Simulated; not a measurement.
Geometry relaxation, with input and output: LaTi23O32 (part 1 of 4)

The run: geometry relaxation of LaTi23O32 (defect cell, 56 atoms in the cell). Method and program: DFT PBE, scalar-relativistic, plane waves, PAW, spin-polarised.

The structure derives from a Materials Project entry.

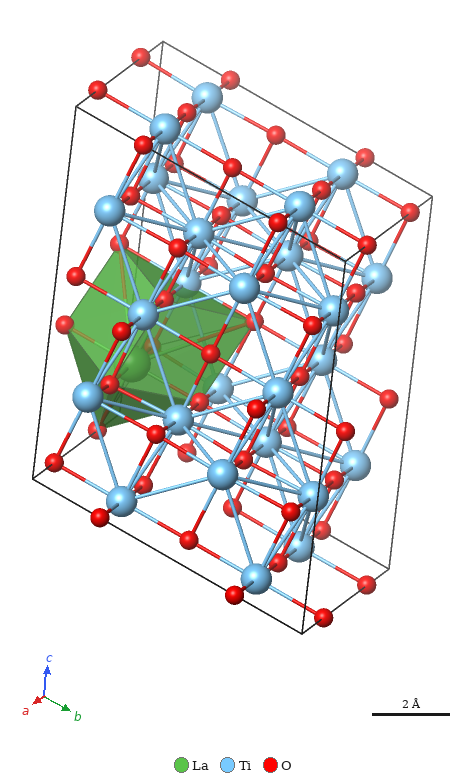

Fig. 1: The input geometry (polyhedral view of the cell of the calculation, seen slightly off an axis; polyhedra are completed across the faces of the cell). An atom can appear more than once, as a periodic image.

## Summary

| quantity | value |
| --- | --- |
| outcome | converged |
| electrons treated | 479 |
| free energy | −81974.0380 eV |
| Fermi energy | 14.992 eV |
| net moment of the cell | 0.00 μB |
| integrated absolute moment | 0.00 μB |
| final volume | 558.47 Å³ |
| largest force (length of the vector) at the end | 0.022 eV/Å |
| hardware | 8 threads of Intel Xeon @ 2.50GHz (Skylake/Cascade Lake), 32 GiB of memory available, shared host |
| wall time | 4.3 min (CPU time 29 min) |
| peak memory | 6.7 GiB |

## Remarks

Warnings of the run: some starting moments were not kept.

## The input
```yaml
crystal:
  lattice:
    - [8.263636, 0.0, 0.0]
    - [0.0, 8.263636, 0.0]
    - [-4.131818, -4.131818, 8.178268]
  atoms:
    - { symbol: La, position: [0.3762482596, 0.1271867148, 0.2536662889], spin: 0.5 }
    - { symbol: Ti, position: [0.375, 0.125, 0.75] }
    - { symbol: Ti, position: [0.875, 0.125, 0.75] }
    - { symbol: Ti, position: [0.875, 0.125, 0.25] }
    - { symbol: Ti, position: [0.375, 0.625, 0.75] }
    - { symbol: Ti, position: [0.375, 0.625, 0.25] }
    - { symbol: Ti, position: [0.875, 0.625, 0.25] }
    - { symbol: Ti, position: [0.875, 0.625, 0.75] }
    - { symbol: Ti, position: [0.2541643956, 0.2474848289, 0.4998597911] }
    - { symbol: Ti, position: [0.2399060317, 0.2431054419, -0.0082462289] }
    - { symbol: Ti, position: [0.75, 0.25, 0.0] }
    - { symbol: Ti, position: [0.752060563, 0.2502839221, 0.5017883936] }
    - { symbol: Ti, position: [0.2487974739, 0.7472414041, -0.0019773357] }
    - { symbol: Ti, position: [0.25, 0.75, 0.5] }
    - { symbol: Ti, position: [0.75, 0.75, 0.5] }
    - { symbol: Ti, position: [0.75, 0.75, 0.0] }
    - { symbol: Ti, position: [0.1197498085, 0.3659736395, 0.2414845329] }
    - { symbol: Ti, position: [0.125, 0.375, 0.75] }
    - { symbol: Ti, position: [0.625, 0.375, 0.75] }
    - { symbol: Ti, position: [0.620470219, 0.3783779357, 0.2498428741] }
    - { symbol: Ti, position: [0.125, 0.875, 0.75] }
    - { symbol: Ti, position: [0.1232706074, 0.8755702809, 0.247804636] }
    - { symbol: Ti, position: [0.623898938, 0.8796825704, 0.2534296396] }
    - { symbol: Ti, position: [0.625, 0.875, 0.75] }
    - { symbol: O, position: [0.2502932607, -0.0017097909, 0.0001360246], spin: 0.5 }
    - { symbol: O, position: [0.25, 0.0, 0.5] }
    - { symbol: O, position: [0.75, 0.0, 0.5] }
    - { symbol: O, position: [0.75, 0.0, 0.0] }
    - { symbol: O, position: [0.25, 0.5, 0.5] }
    - { symbol: O, position: [0.25, 0.5, 0.0] }
    - { symbol: O, position: [0.75, 0.5, 0.0] }
    - { symbol: O, position: [0.75, 0.5, 0.5] }
    - { symbol: O, position: [0.1242802254, 0.1198898568, 0.251860671], spin: 0.5 }
    - { symbol: O, position: [0.122058, 0.122058, 0.744116] }
    - { symbol: O, position: [0.622058, 0.122058, 0.744116] }
    - { symbol: O, position: [0.6218745673, 0.1262503912, 0.2395651275], spin: 0.5 }
    - { symbol: O, position: [0.122058, 0.622058, 0.744116] }
    - { symbol: O, position: [0.122058, 0.622058, 0.244116] }
    - { symbol: O, position: [0.622058, 0.622058, 0.244116] }
    - { symbol: O, position: [0.622058, 0.622058, 0.744116] }
    - { symbol: O, position: [0.0, 0.25, 0.0] }
    - { symbol: O, position: [0.0, 0.25, 0.5] }
    - { symbol: O, position: [0.4926059537, 0.2453884088, 0.4946535177], spin: 0.5 }
    - { symbol: O, position: [0.5, 0.25, 0.0] }
    - { symbol: O, position: [0.0, 0.75, 0.5] }
    - { symbol: O, position: [0.0, 0.75, 0.0] }
    - { symbol: O, position: [0.5, 0.75, 0.0] }
    - { symbol: O, position: [0.5, 0.75, 0.5] }
    - { symbol: O, position: [0.377942, 0.377942, 0.755884] }
    - { symbol: O, position: [0.3721177589, 0.3762392883, 0.253264713], spin: 0.5 }
    - { symbol: O, position: [0.877942, 0.377942, 0.255884] }
    - { symbol: O, position: [0.877942, 0.377942, 0.755884] }
    - { symbol: O, position: [0.3831166525, 0.8798185472, 0.2557270738], spin: 0.5 }
    - { symbol: O, position: [0.377942, 0.877942, 0.755884] }
    - { symbol: O, position: [0.877942, 0.877942, 0.755884] }
    - { symbol: O, position: [0.877942, 0.877942, 0.255884] }
magnetization:
  spin_polarized: true
basis:
  ecutwfc: 420
  fft_grid_basis: typed
kpoints:
  mp_grid: { grid: [2, 2, 2] }
hamiltonian:
  xc: pbe
  pseudopotentials: { kind: paw }
scf:
  occupations: { method: gaussian, width: 0.05 }
output:
  forces: true
  stress: false
  eigenvalues: false
  bader: false
  write_density: false
  volumetric_format: npy
  populations: true
relax:
  adjacent_minimum: "off"
  max_steps: 30
  f_tol: 0.05
```

Launched with:
```bash
dft run input.yaml --threads 8 --pin off --max-ram 16384MiB --backend cpu --events-out ev --progress --plain --runs-dir out
```

## Output
```
settings of this run that can trade accuracy for cost: output.eigenvalues: false. Do not mix this run's numbers with those of runs without the same settings; the input reference describes each key
La: projections on atomic orbitals take those of the free atom [Kr 4d10] 4f0 5s2 5p6 5d1 6s2, of charge +0.00 (hamiltonian.pseudopotentials.projection_atoms); the dataset's partial waves leave at most 1.9e-5 of an orbital's norm unspanned inside its sphere
Engine: dft, x86_64-unknown-linux-gnu
Pseudopotentials: kind: paw
Pseudopotential: La, paw, valence charge 11, recommended cutoff 420 eV (normal), La.paw
Pseudopotential: Ti, paw, valence charge 12, recommended cutoff 420 eV (normal), Ti.paw
Pseudopotential: O, paw, valence charge 6, recommended cutoff 420 eV (normal), O.paw
Functional definition: PBE
  parameter kappa = 0.804
  parameter beta = 0.06672455060314922
  exchange = pbe_x(kappa = kappa, mu = beta*pi^2/3)
  correlation = pbe_c(beta = beta)
Crystal: 56 atoms, lattice volume = 558.475 Å³
Basis set: ecut = 420 eV, 10911 PW (Γ), exchange–correlation on 120×120×144 points (8 copies of the dense FFT grid, shifted against one another)
Bands: 298, of which v1, the nominal top of the filled ones, is band 240 counted from 1 (239 counted from 0)
Symmetry: 1 space group operations
Space group: P1 (ITA 1), of the structure as read, at distance tolerance 8.2e-5 Å
Magnetic group: BNS 1.1 (UNI 1), of the structure as read, at distance tolerance 8.2e-5 Å
k-points: 8
Non-local potential: La, projectors of the file, l = 0: 3, l = 1: 2, l = 2: 2, l = 3: 3
Non-local potential: Ti, projectors of the file, l = 0: 3, l = 1: 2, l = 2: 3, l = 3: 1
Non-local potential: O, projectors of the file, l = 0: 2, l = 1: 2, l = 2: 1
PAW form: soft (Blöchl's): semilocal exchange-correlation on the pseudo side does not see the compensation charge
PAW one-centre angular grid: La, 590 points (default); XC on 64 Gauss nodes
PAW one-centre angular grid: Ti, 590 points (default); XC on 64 Gauss nodes
PAW one-centre angular grid: O, 110 points (default); XC on 64 Gauss nodes
Initial density: superposition of atomic densities (chi_scale 0.1, normalization cell, long waves kept (reshape's long-wave potential 0.06 eV rms))
Starting moments: Σ|m| = 3.5 μB on 7 of 56 sites
Initial wavefunctions: pseudopotential atomic-orbital guess
Functional: x = pbe(κ = 0.804, μ = 0.2195149727645171), c = pbe(β = 0.06672455060314922)
SCF iter   1: F=—  HF=-81968.384005 eV  |F-HF|=—  |Δ(HF+E_count)|=         —  Δρ=5.85e-2 (↑5.85e-2 ↓5.78e-2)  dr2=1.54e2  dr2_m=8.33e-1  M=0.210 μB ∫|m|=0.959 μB  β_m=0.30  ethr=3.10e-3  ⟨swp⟩=5.0  Hψ=17876  notcnv=0  defer=27
Mixer restart at iter 1: flushing history
preconditioner: auto → Resta (q_TF=auto, 2.659 Å⁻¹)  ε∞=9.2  [insulator: Δε(μ)=0.062 eV  Ē_g=9.371 eV  σ=0.050 eV  W_gap=0.62  n_scr=186 (ndim 8)  ℏωp=26.9 eV  f_vac=0.000  D(μ)=6.49/eV (n_scr^D=30)  ε∞_Penn≈9.2]
spin=Collinear: Resta preconditioning applied to the charge; magnetization (m = ρ↑ − ρ↓) channel mixes plain (no charge-response kernel on spin).
SCF iter   2: F=—  HF=-81959.554600 eV  |F-HF|=—  |Δ(HF+E_count)|=    8.83e0  Δρ=2.84e-2 (↑2.72e-2 ↓2.84e-2)  dr2=2.06e1  dr2_m=4.88e-1  M=0.457 μB ∫|m|=0.664 μB  β_m=0.30  ethr=3.10e-3  ⟨swp⟩=3.0  Hψ=8331  notcnv=0  defer=694
preconditioner: auto → Kerker (q_TF=auto, 2.659 Å⁻¹)  [metal: Δε(μ)=0.006 eV  Ē_g=9.845 eV  σ=0.050 eV  W_gap=0.07  n_scr=186 (ndim 8)  ℏωp=26.9 eV  f_vac=0.000  D(μ)=31.71/eV (n_scr^D=312)]
spin=Collinear: Kerker preconditioning applied to the charge; magnetization (m = ρ↑ − ρ↓) channel mixes plain (no charge-response kernel on spin).
SCF iter   3: F=—  HF=-81963.243515 eV  |F-HF|=—  |Δ(HF+E_count)|=    3.69e0  Δρ=1.93e-2 (↑1.63e-2 ↓1.93e-2)  dr2=8.29e0  dr2_m=3.14e-1  M=0.201 μB ∫|m|=0.508 μB  β_m=0.44  ethr=3.10e-3  ⟨swp⟩=2.4  Hψ=5659  notcnv=0  defer=757
SCF iter   4: F=—  HF=-81968.340766 eV  |F-HF|=—  |Δ(HF+E_count)|=    5.10e0  Δρ=1.31e-2 (↑1.07e-2 ↓1.31e-2)  dr2=5.29e0  dr2_m=1.23e-1  M=0.141 μB ∫|m|=0.345 μB  β_m=0.64  ethr=1.73e-3  ⟨swp⟩=2.0  Hψ=5532  notcnv=0  defer=757
SCF iter   5: F=—  HF=-81970.358765 eV  |F-HF|=—  |Δ(HF+E_count)|=    2.02e0  Δρ=1.34e-2 (↑1.34e-2 ↓1.31e-2)  dr2=7.46e0  dr2_m=2.94e-3  M=0.054 μB ∫|m|=0.116 μB  β_m=0.51  ethr=1.10e-3  ⟨swp⟩=2.6  Hψ=8695  notcnv=0  defer=757
SCF iter   6: F=—  HF=-81969.299459 eV  |F-HF|=—  |Δ(HF+E_count)|=    1.06e0  Δρ=5.99e-3 (↑5.99e-3 ↓5.87e-3)  dr2=1.60e0  dr2_m=3.02e-3  M=0.050 μB ∫|m|=0.099 μB  β_m=0.58  ethr=1.10e-3  ⟨swp⟩=2.4  Hψ=5925  notcnv=0  defer=755
SCF iter   7: F=—  HF=-81969.619216 eV  |F-HF|=—  |Δ(HF+E_count)|=         —  Δρ=3.02e-3 (↑3.02e-3 ↓2.86e-3)  dr2=3.85e-1  dr2_m=1.12e-3  M=0.066 μB ∫|m|=0.088 μB  β_m=0.58  ethr=3.34e-4  ⟨swp⟩=2.3  Hψ=7002  notcnv=0  defer=754
Mixer restart at iter 7: flushing history
SCF iter   8: F=—  HF=-81969.645190 eV  |F-HF|=—  |Δ(HF+E_count)|=   2.60e-2  Δρ=2.43e-3 (↑2.43e-3 ↓2.38e-3)  dr2=2.60e-1  dr2_m=2.55e-4  M=0.055 μB ∫|m|=0.069 μB  β_m=0.59  ethr=8.03e-5  ⟨swp⟩=2.0  Hψ=7310  notcnv=0  defer=754
SCF iter   9: F=—  HF=-81969.652203 eV  |F-HF|=—  |Δ(HF+E_count)|=   7.01e-3  Δρ=2.07e-3 (↑2.07e-3 ↓2.06e-3)  dr2=1.95e-1  dr2_m=8.15e-5  M=0.057 μB ∫|m|=0.066 μB  β_m=0.54  ethr=5.42e-5  ⟨swp⟩=2.2  Hψ=5965  notcnv=0  defer=748
SCF iter  10: F=—  HF=-81969.651786 eV  |F-HF|=—  |Δ(HF+E_count)|=   4.16e-4  Δρ=8.29e-4 (↑8.27e-4 ↓8.29e-4)  dr2=3.59e-2  dr2_m=7.45e-6  M=0.047 μB ∫|m|=0.052 μB  β_m=0.63  ethr=4.08e-5  ⟨swp⟩=2.1  Hψ=6406  notcnv=0  defer=748
SCF iter  11: F=—  HF=-81969.657030 eV  |F-HF|=—  |Δ(HF+E_count)|=   5.24e-3  Δρ=9.57e-4 (↑9.57e-4 ↓9.52e-4)  dr2=3.84e-2  dr2_m=1.15e-5  M=0.038 μB ∫|m|=0.043 μB  β_m=0.63  ethr=7.48e-6  ⟨swp⟩=2.1  Hψ=6888  notcnv=0  defer=748
SCF iter  12: F=—  HF=-81969.656346 eV  |F-HF|=—  |Δ(HF+E_count)|=   6.84e-4  Δρ=2.94e-4 (↑2.94e-4 ↓2.94e-4)  dr2=2.83e-3  dr2_m=7.54e-6  M=0.030 μB ∫|m|=0.035 μB  β_m=0.60  ethr=7.48e-6  ⟨swp⟩=2.0  Hψ=6086  notcnv=0  defer=748
SCF iter  13: F=—  HF=-81969.656651 eV  |F-HF|=—  |Δ(HF+E_count)|=   3.05e-4  Δρ=1.59e-4 (↑1.57e-4 ↓1.59e-4)  dr2=9.70e-4  dr2_m=3.32e-6  M=0.027 μB ∫|m|=0.031 μB  β_m=0.63  ethr=5.90e-7  ⟨swp⟩=2.0  Hψ=7128  notcnv=0  defer=748
SCF iter  14: F=—  HF=-81969.656803 eV  |F-HF|=—  |Δ(HF+E_count)|=   1.51e-4  Δρ=9.26e-5 (↑9.26e-5 ↓9.23e-5)  dr2=2.36e-4  dr2_m=1.32e-6  M=0.024 μB ∫|m|=0.027 μB  β_m=0.60  ethr=2.02e-7  ⟨swp⟩=2.0  Hψ=7113  notcnv=0  defer=748
SCF iter  15: F=—  HF=-81969.656832 eV  |F-HF|=—  |Δ(HF+E_count)|=   2.93e-5  Δρ=4.54e-5 (↑4.21e-5 ↓4.54e-5)  dr2=7.95e-5  dr2_m=7.42e-7  M=0.021 μB ∫|m|=0.024 μB  β_m=0.58  ethr=4.93e-8  ⟨swp⟩=2.0  Hψ=7116  notcnv=0  defer=748
SCF iter  16: F=—  HF=-81969.656836 eV  |F-HF|=—  |Δ(HF+E_count)|=   4.06e-6  Δρ=3.51e-5 (↑3.51e-5 ↓3.03e-5)  dr2=4.36e-5  dr2_m=5.85e-7  M=0.019 μB ∫|m|=0.021 μB  β_m=0.52  ethr=1.30e-8  ⟨swp⟩=3.3  Hψ=12401  notcnv=0
SCF iter  17: F=—  HF=-81969.656836 eV  |F-HF|=—  |Δ(HF+E_count)|=   1.12e-7  Δρ=1.64e-5 (↑1.55e-5 ↓1.64e-5)  dr2=1.18e-5  dr2_m=4.69e-7  M=0.017 μB ∫|m|=0.019 μB  β_m=0.72  ethr=9.10e-9  ⟨swp⟩=3.0  Hψ=10136  notcnv=0
SCF iter  18: F=—  HF=-81969.656838 eV  |F-HF|=—  |Δ(HF+E_count)|=   2.27e-6  Δρ=2.17e-5 (↑2.17e-5 ↓2.09e-5)  dr2=1.91e-5  dr2_m=3.22e-7  M=0.014 μB ∫|m|=0.016 μB  β_m=0.61  ethr=2.46e-9  ⟨swp⟩=3.0  Hψ=9337  notcnv=0
SCF iter  19: F=-81969.656836 eV  HF=-81969.656838 eV  |F-HF|=2.64e-6  |Δ(HF+E_count)|=   2.97e-7  Δρ=1.20e-5 (↑1.20e-5 ↓1.08e-5)  dr2=3.53e-6  dr2_m=2.04e-7  M=0.011 μB ∫|m|=0.013 μB  ethr=2.46e-9  ⟨swp⟩=2.5  Hψ=8678  notcnv=0
WARN: the starting moments were not kept: the SCF closed with an absolute magnetisation of 1.2e-2 μB, where they sum to 3.5 μB in size (7 sites). That is at most 0.1 of that sum. Measured as dr2_m measures the in/out step, that magnetisation stands 6.7e-6 eV from none, at or under the dr2_threshold of 6.3e-5 eV: it is no larger than a step whose dr2_m would equal this threshold. The system may hold no moment; this SCF shows only that its start led to no more than that. To try another start: raise the starting moments (crystal.atoms[].spin, magnetization.per_species, magnetization.initial_magnetization, or on a non-collinear deck that types none of these the spinor_matrix: blocks that start its atoms; where the total moment is fixed, keep their sum and leave initial_magnetization as it is; typed ones take the place of any that the run laid by itself, positive ones on a crystal's lanthanoids without a Hubbard term where scf.initial_density.shell_occupations: [] is typed) or, if the notice of its spin-set hold's release reads "site moments contracting" or "site moments show no strong build", lengthen the hold (scf.mixing.spin_hold: { on: { confirm: 4 } }). Each may lead to a state that holds a moment. A second SCF, from the converged charge density, with the starting moments and any scf.initial_density.shell_occupations laid on it anew, would have followed, and was not run: the deck does not ask for one (magnetization.retry_lost_moments is false, the default). To let it run, set magnetization.retry_lost_moments: true and run the deck again, where that key's refused combinations let it; where memory then withholds it, that run's warning says so.
SCF 1 converged in 19 iterations: F = -81969.656836 eV  dr2 = 3.53e-6
  greatest PAW one-centre occupation: 0.999 electrons in one spin orbital (limit 2), on the Ti atom at site 3 (counted from 0), in its partial waves of l = 0
relax step   1: F+E_penalty+E_count = -81969.65683554 eV  Δ(F+E_penalty+E_count) = +0.000e0 eV  max|allowed force component| = 8.453e0 eV/Å  Δτ_max = 0.0000 Å  (19 SCF iters, dr2 threshold 6.25e-5 eV, accepted)
Initial density: handed on by an earlier stage of this run
Starting moments: Σ|m| = 3.5 μB on 7 of 56 sites; this step starts from the density that it was given
Initial wavefunctions: those handed on with the density
iter 1 solved again at ethr=3.85e-4 eV; its pass at ethr=3.10e-3 eV (dr2=1.85e0 eV) is discarded
SCF iter   1: F=—  HF=-81973.275489 eV  |F-HF|=—  |Δ(HF+E_count)|=         —  Δρ=8.74e-3 (↑8.16e-3 ↓8.74e-3)  dr2=1.85e0  dr2_m=1.06e-1  M=0.010 μB ∫|m|=0.133 μB  β_m=0.30  ethr=3.85e-4  ⟨swp⟩=1.4  Hψ=15329  notcnv=0  defer=728
preconditioner: auto → Kerker (q_TF=auto, 2.659 Å⁻¹)  [metal: Δε(μ)=0.001 eV  Ē_g=10.245 eV  σ=0.050 eV  W_gap=0.02  n_scr=186 (ndim 8)  ℏωp=26.9 eV  f_vac=0.023  D(μ)=25.23/eV (n_scr^D=234)]
spin=Collinear: Kerker preconditioning applied to the charge; magnetization (m = ρ↑ − ρ↓) channel mixes plain (no charge-response kernel on spin).
SCF iter   2: F=—  HF=-81973.420669 eV  |F-HF|=—  |Δ(HF+E_count)|=   1.45e-1  Δρ=5.31e-3 (↑4.88e-3 ↓5.31e-3)  dr2=3.22e-1  dr2_m=5.73e-2  M=0.008 μB ∫|m|=0.101 μB  β_m=0.36  ethr=3.85e-4  ⟨swp⟩=2.0  Hψ=5342  notcnv=0  defer=730
SCF iter   3: F=—  HF=-81973.541356 eV  |F-HF|=—  |Δ(HF+E_count)|=   1.21e-1  Δρ=3.47e-3 (↑3.15e-3 ↓3.47e-3)  dr2=2.04e-1  dr2_m=2.46e-2  M=0.008 μB ∫|m|=0.069 μB  β_m=0.52  ethr=6.72e-5  ⟨swp⟩=2.0  Hψ=6798  notcnv=0  defer=730
SCF iter   4: F=—  HF=-81973.590781 eV  |F-HF|=—  |Δ(HF+E_count)|=   4.94e-2  Δρ=1.37e-3 (↑1.30e-3 ↓1.37e-3)  dr2=7.77e-2  dr2_m=7.26e-4  M=0.006 μB ∫|m|=0.019 μB  β_m=0.46  ethr=4.25e-5  ⟨swp⟩=2.0  Hψ=7334  notcnv=0  defer=730
SCF iter   5: F=—  HF=-81973.581299 eV  |F-HF|=—  |Δ(HF+E_count)|=   9.48e-3  Δρ=5.15e-4 (↑5.15e-4 ↓4.99e-4)  dr2=1.28e-2  dr2_m=2.17e-5  M=0.005 μB ∫|m|=0.010 μB  β_m=0.57  ethr=1.62e-5  ⟨swp⟩=2.0  Hψ=5325  notcnv=0  defer=726
SCF iter   6: F=—  HF=-81973.583141 eV  |F-HF|=—  |Δ(HF+E_count)|=   1.84e-3  Δρ=4.47e-4 (↑4.47e-4 ↓4.45e-4)  dr2=9.28e-3  dr2_m=3.11e-5  M=0.005 μB ∫|m|=0.008 μB  β_m=0.52  ethr=2.68e-6  ⟨swp⟩=2.0  Hψ=6132  notcnv=0  defer=726
SCF iter   7: F=—  HF=-81973.583119 eV  |F-HF|=—  |Δ(HF+E_count)|=   2.17e-5  Δρ=2.29e-4 (↑2.25e-4 ↓2.29e-4)  dr2=2.24e-3  dr2_m=2.71e-5  M=0.005 μB ∫|m|=0.007 μB  β_m=0.53  ethr=1.94e-6  ⟨swp⟩=2.0  Hψ=4975  notcnv=0  defer=721
SCF iter   8: F=—  HF=-81973.583179 eV  |F-HF|=—  |Δ(HF+E_count)|=   5.98e-5  Δρ=1.41e-4 (↑1.35e-4 ↓1.41e-4)  dr2=8.74e-4  dr2_m=7.45e-6  M=0.004 μB ∫|m|=0.006 μB  β_m=0.49  ethr=4.67e-7  ⟨swp⟩=2.0  Hψ=5587  notcnv=0  defer=721
SCF iter   9: F=—  HF=-81973.583141 eV  |F-HF|=—  |Δ(HF+E_count)|=   3.82e-5  Δρ=5.91e-5 (↑5.40e-5 ↓5.91e-5)  dr2=1.77e-4  dr2_m=1.57e-6  M=0.004 μB ∫|m|=0.005 μB  β_m=0.59  ethr=1.82e-7  ⟨swp⟩=2.0  Hψ=6758  notcnv=0  defer=721
SCF iter  10: F=-81973.583085 eV  HF=-81973.583136 eV  |F-HF|=5.13e-5  |Δ(HF+E_count)|=   4.54e-6  Δρ=4.07e-5 (↑4.04e-5 ↓4.07e-5)  dr2=6.77e-5  dr2_m=4.26e-8  M=0.004 μB ∫|m|=0.004 μB  ethr=2.09e-8  ⟨swp⟩=2.2  Hψ=14484  notcnv=0
the starting moments were not kept: the SCF closed with an absolute magnetisation of 4.3e-3 μB, where they sum to 3.5 μB in size (7 sites). That is at most 0.1 of that sum. Measured as dr2_m measures the in/out step, that magnetisation stands 7.6e-7 eV from none, at or under the dr2_threshold of 1.0e-4 eV: it is no larger than a step whose dr2_m would equal this threshold.
SCF 2 converged in 10 iterations: F = -81973.583085 eV  dr2 = 6.77e-5
[... from here on the iterations of each SCF are left out, up to the last one ...]
```
